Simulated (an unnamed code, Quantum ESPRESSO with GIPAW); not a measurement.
**Rb2SiF6: NMR parameters from first principles**

The task is to compute the NMR parameters of Rb2SiF6 site by site.

Main program and level: Quantum ESPRESSO with GIPAW 8.0dev (patched build); DFT, PBEsol, plane-wave PAW (pslibrary 1.0.0 recipes), scalar-relativistic, GIPAW; a patched development version of the program.

## Step 1: Starting point

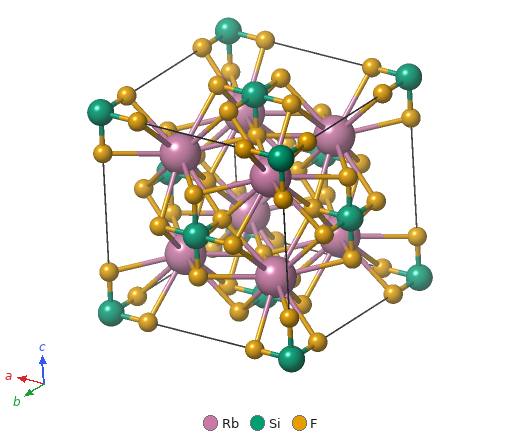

The starting structure, seen from a free direction (rubidium pink, silicon teal, fluorine orange). This picture shows the conventional cell, with its axes. Some periodic images of atoms are drawn too.

The cell is a computed entry of the Materials Project; it need not be the form that is stable at ambient conditions.

This structure had its atoms relaxed beforehand (DFT, PBEsol, plane-wave PAW (pslibrary 1.0.0 recipes), Quantum ESPRESSO with GIPAW), starting from the database entry, since shieldings follow bond lengths closely.

## Step 2: The SCF step

First the ground state. The response equations take the occupied wavefunctions as exact, so conv_thr is set much tighter than for an energy. No empty states are asked for: the response is solved without them. The mesh has a spacing of 0.44 Å⁻¹ at most. The PAW files were made with ld1.x from the pslibrary 1.0.0 recipes, with GIPAW reconstruction switched on (the recipe of F slightly mended, as the packaged one fails to give a sound file).

Contents of scf.in:

```
&control
  calculation = 'scf'
  prefix = 'x'
  outdir = './tmp/'
  pseudo_dir = './'
/
&system
  ibrav = 0
  nat = 9
  ntyp = 3
  ecutwfc = 55
  ecutrho = 330
  nbnd = 32
/
&electrons
  conv_thr = 1.0d-10
  mixing_beta = 0.7
  electron_maxstep = 100
/
ATOMIC_SPECIES
  Rb 85.468 Rb.pbesol-spn-kjpaw_psl.1.0.0-gipaw.UPF
  Si 28.085 Si.pbesol-n-kjpaw_psl.1.0.0-gipaw.UPF
  F 18.998 F.pbesol-n-kjpaw_psl.1.0.0-gipaw.UPF
CELL_PARAMETERS angstrom
  0.00000000 4.17664169 4.17664169
  4.17664169 0.00000000 4.17664169
  4.17664169 4.17664169 0.00000000
ATOMIC_POSITIONS crystal
  Rb 0.25000000 0.25000000 0.25000000
  Rb 0.75000000 0.75000000 0.75000000
  Si -0.00000000 -0.00000000 0.00000000
  F 0.79557058 0.20442942 0.20442942
  F 0.20442942 0.79557058 0.79557058
  F 0.20442942 0.79557058 0.20442942
  F 0.79557058 0.79557058 0.20442942
  F 0.20442942 0.20442942 0.79557058
  F 0.79557058 0.20442942 0.79557058
K_POINTS automatic
  3 3 3 0 0 0
```

The run is started by

```bash
> mpirun -np 4 pw.x -nk 4 -in scf.in > scf.out
```

Log:

```text
using ibrav=0 with symmetry is DISCOURAGED, use correct ibrav instead

     bravais-lattice index     =            0
     lattice parameter (alat)  =      11.1620  a.u.
     unit-cell volume          =     983.3503 (a.u.)^3
     number of atoms/cell      =            9
     number of atomic types    =            3
     number of electrons       =        64.00
     number of Kohn-Sham states=           32
     kinetic-energy cutoff     =      55.0000  Ry
     charge density cutoff     =     330.0000  Ry
     scf convergence threshold =      1.0E-10
     mixing beta               =       0.7000
     number of iterations used =            8  plain     mixing
     Exchange-correlation= SLA-PW-PSX-PSC
                           (   1   4  10   8   0   0   0)
[...]
Rb                9.00    85.46800     Rb( 1.00)
     Si                4.00    28.08500     Si( 1.00)
     F                 7.00    18.99800     F ( 1.00)

     48 Sym. Ops., with inversion, found
[...]
number of k points=     4
[...]
Dense  grid:    99293 G-vectors     FFT dimensions: (  72,  72,  72)

     Smooth grid:    54313 G-vectors     FFT dimensions: (  54,  54,  54)

     Check: negative core charge=   -0.000002

     Initial potential from superposition of free atoms

     starting charge      63.9553, renormalised to      64.0000
     Starting wfcs are   44 randomized atomic wfcs

     Self-consistent Calculation

     iteration #  1     ecut=    55.00 Ry     beta= 0.70
     Davidson diagonalization with overlap
     ethr =  1.00E-02,  avg # of iterations =  2.0

     total energy              =    -871.34040915 Ry
     estimated scf accuracy    <       0.80509154 Ry

     iteration #  2     ecut=    55.00 Ry     beta= 0.70
     Davidson diagonalization with overlap
     ethr =  1.26E-03,  avg # of iterations =  3.0

     total energy              =    -871.59973264 Ry
     estimated scf accuracy    <       0.62954971 Ry

     iteration #  3     ecut=    55.00 Ry     beta= 0.70
     Davidson diagonalization with overlap
     ethr =  9.84E-04,  avg # of iterations =  2.0

     total energy              =    -871.70936179 Ry
     estimated scf accuracy    <       0.00554032 Ry

[...]
total energy              =    -871.71328002 Ry
[...]
iteration #  9     ecut=    55.00 Ry     beta= 0.70
     Davidson diagonalization with overlap
     ethr =  2.61E-10,  avg # of iterations =  2.2

     total energy              =    -871.71328006 Ry
     estimated scf accuracy    <          2.1E-09 Ry

     iteration # 10     ecut=    55.00 Ry     beta= 0.70
     Davidson diagonalization with overlap
     ethr =  3.33E-12,  avg # of iterations =  2.8

     End of self-consistent calculation
     [one-electron energies left out]

!    total energy              =    -871.71328006 Ry
     total all-electron energy =    -13692.868057 Ry
     estimated scf accuracy    <          6.4E-11 Ry

     The total energy is the sum of the following terms:
     one-electron contribution =    -208.43131133 Ry
     hartree contribution      =     141.24333468 Ry
     xc contribution           =    -101.82467715 Ry
     ewald contribution        =    -246.98771591 Ry
     one-center paw contrib.   =    -455.71291035 Ry

     convergence has been achieved in  10 iterations
[...]
JOB DONE.
```

It took 19 s on 4 MPI ranks of Arm Neoverse V2, shared host; peak memory 0.81 GiB; 74 s of CPU time.

It converged in 10 cycles to an estimated accuracy of 6e-11 Ry, on 4 irreducible k-points.

## Step 3: Magnetic response

A uniform field breaks periodicity, so gipaw.x applies it as a wave of small q and takes the limit. It solves for the first-order states, builds the induced current and gets the field at each nucleus by Biot–Savart; the PAW spheres add what the smooth waves miss near the nuclei. pawproj makes the reconstruction use the PAW data sets' own projectors.

Contents of nmr.in:

```
&inputgipaw
  job = 'nmr'
  prefix = 'x'
  tmp_dir = './tmp/'
  restart_mode = 'from_scratch'
  verbosity = 'low'
  q_gipaw = 0.01
  spline_ps = .true.
  conv_threshold = 1.0d-11
  use_nmr_macroscopic_shape = .false.
  pawproj(1) = .true.
  pawproj(2) = .true.
  pawproj(3) = .true.
/
```

The run is started by

```bash
> mpirun -np 4 gipaw.x -in nmr.in > nmr.out
```

Log:

```text
[banner, memory and clock lines left out]
[a note of our patched build left out]

     Parallelizing q-star over 1 images

     IMPORTANT: XC functional enforced from input :
     Exchange-correlation= PBESOL
                           (   1   4  10   8   0   0   0)
     Any further DFT definition will be discarded
     Please, verify this is what you really want

     Check: negative core charge=   -0.000002
[...]
projs nearly linearly dependent: l=0  n1,n2= 1, 2  s=  0.99580793
[...]
alpha_pv=     44.5765 eV

     spline_ps is .false., expect some extrapolation errors

     q-space interpolation up to    66.00 Rydberg

     GIPAW job: nmr
     NMR macroscopic correction: no
[...]
Computing the magnetic susceptibility     isolve=0    ethr=  0.1000E-10
     Starting from scratch
     k-point #    1 of     4      pool #  1    cpu time:       1.4
[...]
End of magnetic susceptibility calculation

     f-sum rule (1st term):
           -58.3464         -0.0000         -0.0000
            -0.0000        -58.3464         -0.0000
            -0.0000         -0.0000        -58.3464

     f-sum rule (2nd term):
            -2.2966         -0.0000         -0.0000
            -0.0000         -2.2966         -0.0000
             0.0000         -0.0000         -2.2966

     f-sum rule (should be   -60.6255):
           -60.6430         -0.0000         -0.0000
            -0.0000        -60.6430         -0.0000
            -0.0000         -0.0000        -60.6430

[... susceptibilities left out ...]
     Contributions to the NMR chemical shifts: -------------------------------

     Macroscopic shape contribution in ppm:                    0.00
             0.0000          0.0000          0.0000
             0.0000          0.0000          0.0000
             0.0000          0.0000          0.0000

     Core contribution in ppm:

     Atom  1  Rb  pos: (  0.353553  0.353553  0.353553)  core sigma:        3326.77
     Atom  2  Rb  pos: (  1.060660  1.060660  1.060660)  core sigma:        3326.77
     Atom  3  Si  pos: (  0.000000  0.000000  0.000000)  core sigma:         836.91
     Atom  4  F   pos: (  0.289107  0.707107  0.707107)  core sigma:         305.83
     Atom  5  F   pos: (  1.125107  0.707107  0.707107)  core sigma:         305.83
     Atom  6  F   pos: (  0.707107  0.289107  0.707107)  core sigma:         305.83
     Atom  7  F   pos: (  0.707107  0.707107  1.125107)  core sigma:         305.83
     Atom  8  F   pos: (  0.707107  0.707107  0.289107)  core sigma:         305.83
     Atom  9  F   pos: (  0.707107  1.125107  0.707107)  core sigma:         305.83

     Bare contribution in ppm:

     Atom  1  Rb  pos: (  0.353553  0.353553  0.353553)  bare sigma:         111.36
[...]
Atom  2  Rb  pos: (  1.060660  1.060660  1.060660)  bare sigma:         111.36
[...]
Atom  3  Si  pos: (  0.000000  0.000000  0.000000)  bare sigma:         -26.06
[...]
Atom  4  F   pos: (  0.289107  0.707107  0.707107)  bare sigma:          84.76
[...]
Atom  5  F   pos: (  1.125107  0.707107  0.707107)  bare sigma:          84.76
[...]
Atom  6  F   pos: (  0.707107  0.289107  0.707107)  bare sigma:          84.76
[...]
Atom  7  F   pos: (  0.707107  0.707107  1.125107)  bare sigma:          84.76
[...]
Atom  8  F   pos: (  0.707107  0.707107  0.289107)  bare sigma:          84.76
[...]
Atom  9  F   pos: (  0.707107  1.125107  0.707107)  bare sigma:          84.76
[...]
Diamagnetic contribution in ppm:

     Atom  1  Rb  pos: (  0.353553  0.353553  0.353553)  dia sigma:         -15.98
[...]
Atom  2  Rb  pos: (  1.060660  1.060660  1.060660)  dia sigma:         -15.98
[...]
Atom  3  Si  pos: (  0.000000  0.000000  0.000000)  dia sigma:           1.62
[...]
Atom  4  F   pos: (  0.289107  0.707107  0.707107)  dia sigma:          43.24
[...]
Atom  5  F   pos: (  1.125107  0.707107  0.707107)  dia sigma:          43.24
[...]
Atom  6  F   pos: (  0.707107  0.289107  0.707107)  dia sigma:          43.24
[...]
Atom  7  F   pos: (  0.707107  0.707107  1.125107)  dia sigma:          43.24
[...]
Atom  8  F   pos: (  0.707107  0.707107  0.289107)  dia sigma:          43.24
[...]
Atom  9  F   pos: (  0.707107  1.125107  0.707107)  dia sigma:          43.24
[...]
Paramagnetic contribution in ppm:

     Atom  1  Rb  pos: (  0.353553  0.353553  0.353553)  para sigma:        -963.23
[...]
Atom  2  Rb  pos: (  1.060660  1.060660  1.060660)  para sigma:        -963.23
[...]
Atom  3  Si  pos: (  0.000000  0.000000  0.000000)  para sigma:        -320.16
[...]
Atom  4  F   pos: (  0.289107  0.707107  0.707107)  para sigma:         134.09
[...]
Atom  5  F   pos: (  1.125107  0.707107  0.707107)  para sigma:         134.09
[...]
Atom  6  F   pos: (  0.707107  0.289107  0.707107)  para sigma:         134.09
[...]
Atom  7  F   pos: (  0.707107  0.707107  1.125107)  para sigma:         134.09
[...]
Atom  8  F   pos: (  0.707107  0.707107  0.289107)  para sigma:         134.09
[...]
Atom  9  F   pos: (  0.707107  1.125107  0.707107)  para sigma:         134.09
[...]
Paramagnetic US occ-occ contribution in ppm:

     Atom  1  Rb  pos: (  0.353553  0.353553  0.353553)  para_oo sigma:          -2.42
[...]
Atom  2  Rb  pos: (  1.060660  1.060660  1.060660)  para_oo sigma:          -2.42
[...]
Atom  3  Si  pos: (  0.000000  0.000000  0.000000)  para_oo sigma:          -2.42
[...]
Atom  4  F   pos: (  0.289107  0.707107  0.707107)  para_oo sigma:          -1.74
[...]
Atom  5  F   pos: (  1.125107  0.707107  0.707107)  para_oo sigma:          -1.74
[...]
Atom  6  F   pos: (  0.707107  0.289107  0.707107)  para_oo sigma:          -1.74
[...]
Atom  7  F   pos: (  0.707107  0.707107  1.125107)  para_oo sigma:          -1.74
[...]
Atom  8  F   pos: (  0.707107  0.707107  0.289107)  para_oo sigma:          -1.74
[...]
Atom  9  F   pos: (  0.707107  1.125107  0.707107)  para_oo sigma:          -1.74
[...]
Paramagnetic US L_R Q_R contribution in ppm:

     Atom  1  Rb  pos: (  0.353553  0.353553  0.353553)  para_lq sigma:         717.79
[...]
Atom  2  Rb  pos: (  1.060660  1.060660  1.060660)  para_lq sigma:         717.79
[...]
Atom  3  Si  pos: (  0.000000  0.000000  0.000000)  para_lq sigma:          -7.78
[...]
Atom  4  F   pos: (  0.289107  0.707107  0.707107)  para_lq sigma:        -304.57
[...]
Atom  5  F   pos: (  1.125107  0.707107  0.707107)  para_lq sigma:        -304.57
[...]
Atom  6  F   pos: (  0.707107  0.289107  0.707107)  para_lq sigma:        -304.57
[...]
Atom  7  F   pos: (  0.707107  0.707107  1.125107)  para_lq sigma:        -304.57
[...]
Atom  8  F   pos: (  0.707107  0.707107  0.289107)  para_lq sigma:        -304.57
[...]
Atom  9  F   pos: (  0.707107  1.125107  0.707107)  para_lq sigma:        -304.57
[...]
Total NMR chemical shifts in ppm: ---------------------------------------
     (adopting the Simpson convention for anisotropy and asymmetry)-----------

     Atom  1  Rb  pos: (  0.353553  0.353553  0.353553)  Total sigma:        3174.29
          3174.2913         -0.0000         -0.0000
            -0.0000       3174.2913          0.0000
            -0.0000          0.0000       3174.2913

     Rb      1    anisotropy:      0.00    eta:    0.0000
[...]
Atom  2  Rb  pos: (  1.060660  1.060660  1.060660)  Total sigma:        3174.29
[... its tensor is left out ...]
     Atom  3  Si  pos: (  0.000000  0.000000  0.000000)  Total sigma:         482.10
           482.0965         -0.0000         -0.0000
            -0.0000        482.0965         -0.0000
            -0.0000         -0.0000        482.0965

     Si      3    anisotropy:     -0.00    eta:    0.0000
[...]
Atom  4  F   pos: (  0.289107  0.707107  0.707107)  Total sigma:         261.60
           302.4619         -0.0000         -0.0000
            -0.0000        241.1759          0.0000
            -0.0000          0.0000        241.1759

     F       4    anisotropy:     61.29    eta:    0.0000
[...]
Atom  5  F   pos: (  1.125107  0.707107  0.707107)  Total sigma:         261.60
[... its tensor is left out ...]
     Atom  6  F   pos: (  0.707107  0.289107  0.707107)  Total sigma:         261.60
[... its tensor is left out ...]
     Atom  7  F   pos: (  0.707107  0.707107  1.125107)  Total sigma:         261.60
[... its tensor is left out ...]
     Atom  8  F   pos: (  0.707107  0.707107  0.289107)  Total sigma:         261.60
[... its tensor is left out ...]
     Atom  9  F   pos: (  0.707107  1.125107  0.707107)  Total sigma:         261.60
[... its tensor is left out ...]
```

Elapsed: 2 min, on 4 MPI ranks; peak memory 0.53 GiB.

The f-sum rule is met to 0.017 of 60.6 (0.03 %). Converged shieldings require that this miss be small, but a small miss does not prove them.

From the symmetric part of each tensor, with principal values σ11 ≤ σ22 ≤ σ33: σ_iso is their mean, the span is σ33 − σ11 and the skew 3(σ_iso − σ22)/span. (gipaw.x prints an anisotropy in another convention.)

| site | atom no. | atoms in cell | σ_iso (ppm) | span (ppm) | skew |
| --- | --- | --- | --- | --- | --- |
| Rb | 1 | 2 | 3174 | 0 | - |
| Si | 3 | 1 | 482.1 | 0.0 | - |
| F | 4 | 6 | 261.6 | 61.3 | 1.00 |

The macroscopic shape term is switched off. For a spherical sample the valence susceptibility of this run would add about 8 ppm to every site, a rough estimate, since the susceptibility converges slowly and lacks part of the PAW terms. Differences within the crystal don't depend on it, but shieldings of different compounds can't be compared to better than a few ppm without it.

Rb and Si sit on cubic site symmetry, where the tensor must be isotropic. An axis of order three or more runs through F, so two principal values coincide and the skew is ±1. In this run the largest span is that of F (site symmetry 4mm), with principal values 241.2, 241.2 and 302.5 ppm. On F the most shielded direction lies along its short bond to Si: a field along the bond can't mix the bonding orbital with those across it, so the paramagnetic term is smallest there.

How the isotropic values are made up (ppm). The core part is that of the free atom's core; bare is the current of the smooth valence states; the last two are what the PAW spheres add to the diamagnetic and the paramagnetic current:

| site | core | bare | reconstruction, dia | reconstruction, para |
| --- | --- | --- | --- | --- |
| Rb | 3326.8 | 111.4 | -16.0 | -247.9 |
| Si | 836.9 | -26.1 | 1.6 | -330.4 |
| F | 305.8 | 84.8 | 43.2 | -172.2 |

The quadrupolar nuclei (87Rb) sit on sites where the field gradient vanishes by symmetry, so they have no quadrupolar coupling.

## Step 4: Sites, surroundings and shifts

Covalently bonded atoms count as neighbours within 1.18 times the sum of their radii. Otherwise a cation's neighbours lie within 1.2 times its shortest bond (1.3 for large cations, each anion's radius taken off where they differ), and an anion's are the cations that count it.

| site | atom no. | atoms in cell | surroundings | bonds (Å) | σ_iso (ppm) |
| --- | --- | --- | --- | --- | --- |
| Rb | 1 | 2 | RbF12 | 2.978 | 3174 |
| Si | 3 | 1 | SiF6 | 1.708 | 482.1 |
| F | 4 | 6 | bound to SiRb4 | 1.71 to 2.98 | 261.6 |

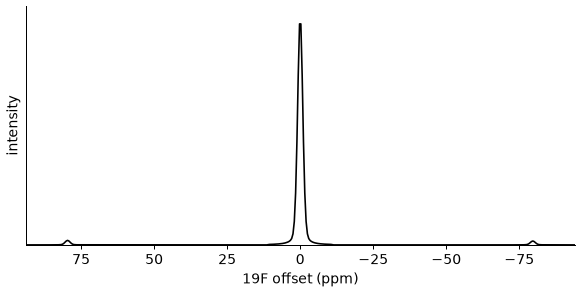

Simulated spectrum: 19F MAS at 30 kHz, 9.4 T (376.7 MHz), lines broadened by 2 ppm; the axis counts ppm from the isotropic position of F, as −Δσ; rigid lattice, with dipolar and J couplings left out. Lines over 1.5 % of the strongest (ppm: area): 79.6: 0.02, 0.0: 1.00, -79.6: 0.02. Spinning sidebands lie 79.6 ppm apart.

## Step 5: What the settings change

Each row names what was changed: another mesh tests the sampling of the zone; another functional shows how far the paramagnetic term hangs on the exchange-correlation form.

Changes of σ_iso (ppm) against the run above (PBEsol, cutoffs 55 and 330 Ry, mesh 3×3×3, 9.3 min). Times are CPU times of pw.x and gipaw.x together, on 4 MPI ranks of Arm Neoverse V2, shared host; on a shared host they are rough.

| run | CPU time | f-sum miss | Rb | Si | F |
| --- | --- | --- | --- | --- | --- |
| mesh 4×4×4 | 17 min | 0.016 | +0.5 | +0.0 | +0.2 |
| LDA | 8.9 min | 0.018 | -25.0 | -11.9 | -9.7 |

The largest move is -25.0 ppm, on Rb, from LDA.

## Step 6: What goes wrong with a poor setting

One more run, with a slip of the kind that is easily made.

Edit nmr.in of step 3 so:

```diff
@@ -1,3 +1,3 @@
 &inputgipaw
-  job = 'nmr'
+  job = 'magres'
   prefix = 'x'
```

Log:

```text
[banner, memory and clock lines left out]
[a note of our patched build left out]

     Parallelizing q-star over 1 images

     IMPORTANT: XC functional enforced from input :
     Exchange-correlation= PBESOL
                           (   1   4  10   8   0   0   0)
     Any further DFT definition will be discarded
     Please, verify this is what you really want

     Check: negative core charge=   -0.000002
[...]
projs nearly linearly dependent: l=0  n1,n2= 1, 2  s=  0.99580793
[...]
alpha_pv=     44.5765 eV

     spline_ps is .false., expect some extrapolation errors

     q-space interpolation up to    66.00 Rydberg

     GIPAW job: magres

     Error in routine gipaw_main:
     wrong or undefined job in input

     stopping ...
```

The job ended after 1.9 s (4 MPI ranks; peak memory 0.52 GiB).

The program stopped with an error: Error in routine gipaw_main: wrong or undefined job in input. The fault: an unknown job. 

## Step 7: Results

```
29Si shielding without shape term : 482.1 ppm
19F shielding without shape term  : 261.6 ppm
87Rb shielding without shape term : 3174 ppm
```

In words: 29Si has one site (SiF6), with isotropic shielding 482.1 ppm (shape term left out). A shift needs a reference, δ = σ_ref − σ, fixed on measured compounds; for 29Si of this kind at this level too few were at hand, or they scattered too widely about a line, so none is given. Going to mesh 4×4×4 changes no isotropic shielding by more than 0.53 ppm, so the main run is converged in that respect. A higher cutoff was not carried through on these files. The largest change with the functional is 25.0 ppm in absolute shielding; part of that drops out once each functional has its own reference line. The scalar-relativistic files are used with non-relativistic response operators, which weighs most on the heavy atoms' own shieldings. Groups such as SiF6 often reorient fast at room temperature, which averages anisotropies and couplings that this rigid-lattice calculation keeps whole. This build of gipaw.x prints that it is not audited and that its numbers are no references by themselves. It also reports spline_ps as false although the input sets it; why was not traced. The field gradients use PAW files made for PBE.

[Banner, clock, file and message-heading lines were taken out of the pw.x and gipaw.x logs.]

[Logs are printed without paths, hosts, clocks, repeated set-up lines and the standing remarks that a program may print on its own settings, such as how far it seeks lower states.]

[Hosts, paths, dates, database ids (printed as entryN), source tags and the programs' standing remarks are cut or masked in the printed files.]

[Where no reference line passes its bar on scatter, no shift is given, so a measured shift of this compound may stand uncompared.]
